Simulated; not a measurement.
# Eu: phonon dispersion

Eu in the cubic space group Im3̄m; a = 4.380 Å. Frequencies computed with PBE by linear response on a 4 × 4 × 4 mesh of wavevectors, at the computed lattice constants. Dots mark the points of the path between which the lines are smooth curves.

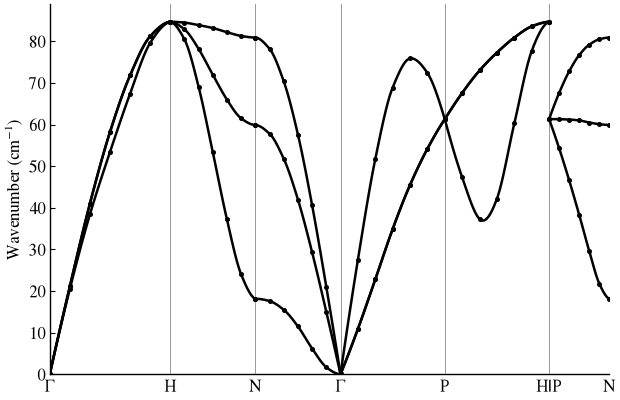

## Read from the plot

1. How many atoms does the primitive cell hold, judging by the number of branches?
2. Which of the acoustic branches coincide along a line from Γ?
3. What is the highest frequency on the path, in cm⁻¹ and in meV?

## Answers

1. One: there are 3 branches, three for each atom.
2. Along Γ–P, for example, the two lowest branches coincide: they are the transverse acoustic pair, which reaches 61.3 cm⁻¹ at P.
3. 84.7 cm⁻¹, which is 10.5 meV.

The run is spin-polarised and ferromagnetic; other magnetic orders weren't compared here.

Cost of the run (DFPT phonons and electron-phonon coupling, PBE, spin-polarised, Eu, 1 atom, k-mesh 12×12×12, cutoff 420 eV, q-mesh 4×4×4, dense mesh 16×16×16): 1.8 min of wall time on 1 × NVIDIA GB200 (shared by up to 2 runs) with 16 threads of Arm Neoverse V2, shared host.
